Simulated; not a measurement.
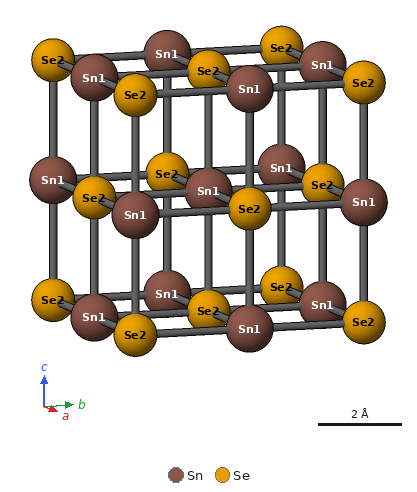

Fig. 1: The structure as given in the input (ball-and-stick view of the cell 4 times as large as that of the calculation, set on its symmetry axes, seen slightly off an axis; atoms are numbered from 1 in the order of the input). Near neighbours in the crystal (not all of them lie inside the picture): Sn has 6 Se at 2.94 Å; Se has 6 Sn at 2.94 Å.

**Single-point calculation, with input and output: SnSe**

- system: SnSe (Fm-3m, 2 atoms in the cell)
- method: DFT PBEsol, scalar-relativistic, plane waves, PAW, no spin polarisation

The structure was made by swapping elements on the sites of another compound; it need not be a known phase. It belongs to a series of runs on one base structure; here: S replaced by Se, lengths x 1.037, a random strain and shift of atoms within the space group. Figures and captions count atoms from 1; the log counts them from 0 in places.

## Input
```yaml
crystal:
  lattice:
    - [0.0, 2.9362734139, 2.9362734139]
    - [2.9362734139, 0.0, 2.9362734139]
    - [2.9362734139, 2.9362734139, 0.0]
  atoms:
    - { symbol: Sn, position: [0.5, 0.5, 0.5] }
    - { symbol: Se, position: [0.0, 0.0, 0.0] }
basis:
  ecutwfc: 420
kpoints:
  mp_grid: { grid: [8, 8, 8] }
hamiltonian:
  xc: pbesol
scf:
  occupations: { method: gaussian, width: 0.02 }
output:
  forces: true
  stress: true
  eigenvalues: true
  populations: true
```

Hardware: 1 thread of an Arm (aarch64) CPU, shared host.

Launch command:
```bash
dft run input.yaml --threads 1 --pin off --max-ram 1331MiB --backend cpu --events-out ev --progress --plain --runs-dir out
```

## The program's output
```
Engine: dft, aarch64-unknown-linux-gnu
Pseudopotentials: kind: paw
Pseudopotential: Sn, paw, valence charge 14, recommended cutoff 420 eV (normal), Sn.paw
Pseudopotential: Se, paw, valence charge 16, recommended cutoff 420 eV (normal), Se.paw
Functional definition: PBEsol
  exchange = pbesol_x
  correlation = pbesol_c
Crystal: 2 atoms, lattice volume = 50.631 Å³
Basis set: ecut = 420 eV, 965 PW (Γ), exchange–correlation on 60×60×60 points (8 copies of the dense FFT grid, shifted against one another)
Bands: 19, of which v1, the nominal top of the filled ones, is band 15 counted from 1 (14 counted from 0)
Symmetry: 48 space group operations
Space group: Fm-3m (ITA 225), of the structure as read, at distance tolerance 3.7e-5 Å
k-points: 29 of 512
Non-local potential: Sn, projectors of the file, l = 0: 2, l = 1: 2, l = 2: 2, l = 3: 2
Non-local potential: Se, projectors of the file, l = 0: 2, l = 1: 2, l = 2: 3, l = 3: 1
PAW form: soft (Blöchl's): semilocal exchange-correlation on the pseudo side does not see the compensation charge
PAW frozen core: Sn, regenerated for the run's functional, and the local potential with it (the file was generated under x = pbe(κ = 0.804, μ = 0.2195149727645171), c = pbe(β = 0.06672455060314922))
PAW frozen core: Se, regenerated for the run's functional, and the local potential with it (the file was generated under x = pbe(κ = 0.804, μ = 0.2195149727645171), c = pbe(β = 0.06672455060314922))
PAW one-centre angular grid: Sn, 590 points (default); XC on 64 Gauss nodes
PAW one-centre angular grid: Se, 590 points (default); XC on 64 Gauss nodes
Initial density: superposition of atomic densities (neutral atoms: chi_scale 0, normalization atom), corrected by the library's trained network
Initial wavefunctions: pseudopotential atomic-orbital guess
Functional: x = pbesol(κ = 0.804, μ = 0.12345679012345678), c = pbesol(β = 0.046)
SCF iter   1: F=—  HF=-11374.853596 eV  |F-HF|=—  |Δ(HF+E_count)|=         —  Δρ=2.93e-3  dr2=6.35e-3  ethr=1.77e-3  ⟨swp⟩=6.1  Hψ=2709  notcnv=0
preconditioner: auto → none  [insulator: Δε(μ)=0.727 eV  Ē_g=17.540 eV  σ=0.020 eV  W_gap=1.00  n_scr=14 (ndim 8)  ℏωp=23.3 eV  f_vac=0.008  D(μ)=0.00/eV (n_scr^D=0)  ε∞_Penn≈2.8]
SCF iter   2: F=—  HF=-11374.850049 eV  |F-HF|=—  |Δ(HF+E_count)|=   3.55e-3  Δρ=1.10e-3  dr2=1.04e-3  ethr=2.12e-5  ⟨swp⟩=2.2  Hψ=1063  notcnv=0
SCF iter   3: F=—  HF=-11374.849797 eV  |F-HF|=—  |Δ(HF+E_count)|=   2.51e-4  Δρ=2.68e-4  dr2=5.09e-5  ethr=3.48e-6  ⟨swp⟩=2.1  Hψ=762  notcnv=0
SCF iter   4: F=—  HF=-11374.849794 eV  |F-HF|=—  |Δ(HF+E_count)|=   2.94e-6  Δρ=4.09e-5  dr2=5.64e-7  ethr=1.70e-7  ⟨swp⟩=2.3  Hψ=726  notcnv=0
iter 5 did not close the SCF: its close was put off for the readings that it lacked (scf_convergence_deferred on its scf_iter line)
SCF iter   5: F=-11374.849794 eV  HF=-11374.849794 eV  |F-HF|=2.98e-8  |Δ(HF+E_count)|=   2.06e-7  Δρ=1.11e-5  dr2=5.02e-8  ethr=1.88e-9  ⟨swp⟩=2.0  Hψ=983  notcnv=0
SCF iter   6: F=-11374.849794 eV  HF=-11374.849794 eV  |F-HF|=8.48e-10  |Δ(HF+E_count)|=   5.30e-9  Δρ=1.89e-6  dr2=8.61e-10  ethr=1.67e-10  ⟨swp⟩=2.7  Hψ=2121  notcnv=0
SCF 1 converged in 6 iterations: F = -11374.849794 eV  dr2 = 8.61e-10
  greatest PAW one-centre occupation: 1.000 electrons in one spin orbital (limit 2), on the Se atom at site 1 (counted from 0), in its partial waves of l = 2
```

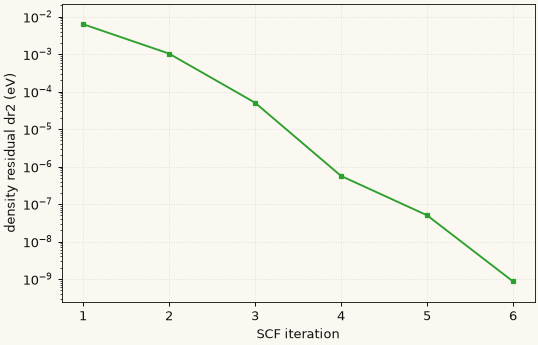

Fig. 2: Convergence of the self-consistent field: density residual dr2 against the SCF iteration. The residual falls at every step.

```
SCF converged after 6 iterations
Free energy (F): -11374.849794 eV
Harris-Foulkes:  -11374.849794 eV  (|F-HF|=8.48e-10)
Internal energy: -11374.849794 eV  (E = F + TS)
E sigma→0 (E₀):  -11374.849794 eV
Fermi energy:    10.339342 eV
--- Per-component energies (eV) ---
  E_band       = -451.487488
  E_kinetic    = 305.302544
  E_local      = -3204.698828  (includes V_loc(G=0)·N_el)
  E_nonlocal   = -623.505564
  E_hartree    = 1699.727498
  E_xc         = -484.182109
  E_vxc        = -196.709266  (∫ρ·V_xc dr)
  E_paw        = -5929.506913  (= ΣΔE_a)
  E_vpaw       = -131.329864  (= ΣTr[D̂ρ^β])
  E_aug_tail   = -0.000592  (compensation charges beyond the density's cutoff)
  E_ewald      = -3139.279121
  E_core_change = 1.293290  (= ΣΔE_core)
  E_smearing   = -0.000000  (= −TS)
  E_closure    = 0.000000  (closes the sum)
  Σ components = -11374.849794   (vs F -11374.849794, Δ=0.00e0)
--- Forces (eV/Å), atoms counted from 1 ---
  atom   1  Sn     0.00000000    -0.00000000     0.00000000
  atom   2  Se    -0.00000000     0.00000000     0.00000000
  max |Σ_I F_I| component: 7.41e-29 eV/Å
--- Stress (GPa, compression-positive) ---
        2.252785       0.000000       0.000000
        0.000000       2.252785      -0.000000
       -0.000000      -0.000000       2.252785
  P = ⅓ Tr σ = 2.2528 GPa (22.528 kbar)
--- Band table (eV; the first three rows and the last of 29) ---
  k-point 0: bands = ["-37.8723", "-37.8723", "-37.8701", "-37.8701", "-37.8701", "-11.4621", "-11.4621", "-11.4589", "-11.4589", "-11.4589", "-4.3624", "5.1908", "7.6488", "7.6488", "7.6488", "14.6192", "14.6192", "14.6192", "15.7701"]
  k-point 1: bands = ["-37.8723", "-37.8723", "-37.8701", "-37.8701", "-37.8701", "-11.4635", "-11.4635", "-11.4584", "-11.4566", "-11.4566", "-4.2366", "4.4293", "7.6688", "7.6688", "8.2564", "13.6285", "13.7719", "13.7719", "15.7770"]
  k-point 2: bands = ["-37.8723", "-37.8723", "-37.8701", "-37.8700", "-37.8700", "-11.4676", "-11.4676", "-11.4574", "-11.4504", "-11.4504", "-3.8935", "3.1271", "7.7388", "7.7388", "9.1080", "12.2967", "12.5065", "12.5065", "16.0942"]
  k-point 28: bands = ["-37.8723", "-37.8722", "-37.8700", "-37.8700", "-37.8699", "-11.4924", "-11.4613", "-11.4517", "-11.4517", "-11.4343", "-2.8634", "2.8862", "4.8535", "4.8535", "9.2719", "11.5602", "14.8827", "14.8827", "17.5236"]
--- Löwdin populations: 2 sites ---
  site symbol       q [e]
     0     Sn     13.6885
     1     Se     16.2470
  spilling = 0.002148 (of n_electrons = 30.000000)
```

## File populations.tsv
```
# site	symbol	l	j	q
# orbitals = lowdin
# n_electrons = 30.000000
# spilling = 0.002148
0	Sn	0_5S	-	1.857941
0	Sn	1_5P	-	1.832475
0	Sn	2_4D	-	9.998129
1	Se	0_4S	-	1.815135
1	Se	1_4P	-	4.432123
1	Se	2_3D	-	9.999752
```

## Key numbers

- outcome: converged
- space group (tolerance 0.01 Å): Fm-3m (225)
- electrons treated: 30
- free energy: −11374.8498 eV
- Fermi energy: 10.339 eV
- gap on the k-point mesh: 0.74 eV
- pressure: 2.25 GPa
- largest force (length of the vector): under 0.001 eV/Å
- wall time: 2.6 s
- peak memory: 0.31 GiB
